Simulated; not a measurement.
# Sc on the Ca site in CaO: how the atoms around it move

Sc on the Ca site in CaO, a crystal with space group Fm3̄m: charge state +1, in a supercell of 54 atoms. The atoms were relaxed with r²SCAN.

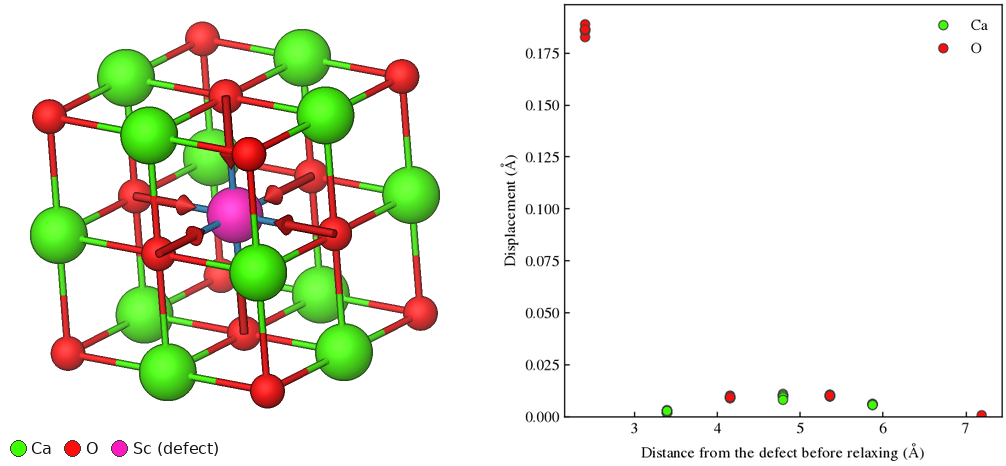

Left: the surroundings of the defect before relaxing, with arrows 8 times as long as the displacements. Right: how far each other atom moves.

The nearest neighbours of the Sc atom are six O. Their distance from it shrinks from 2.40 to 2.21 Å on average. The largest displacement of another atom is 0.19 Å; beyond 5.1 Å, half the shortest distance between a defect and its periodic image, no atom moves by more than 0.02 Å.

Measured cost: 61 s on 4 threads of Intel Xeon Platinum 8259CL at 2.50GHz (Skylake/Cascade Lake), shared host (relaxation of atoms, r2SCAN, Ca26ScO27, 54 atoms, charge +1, k-mesh 1×1×1, cutoff 500 eV).
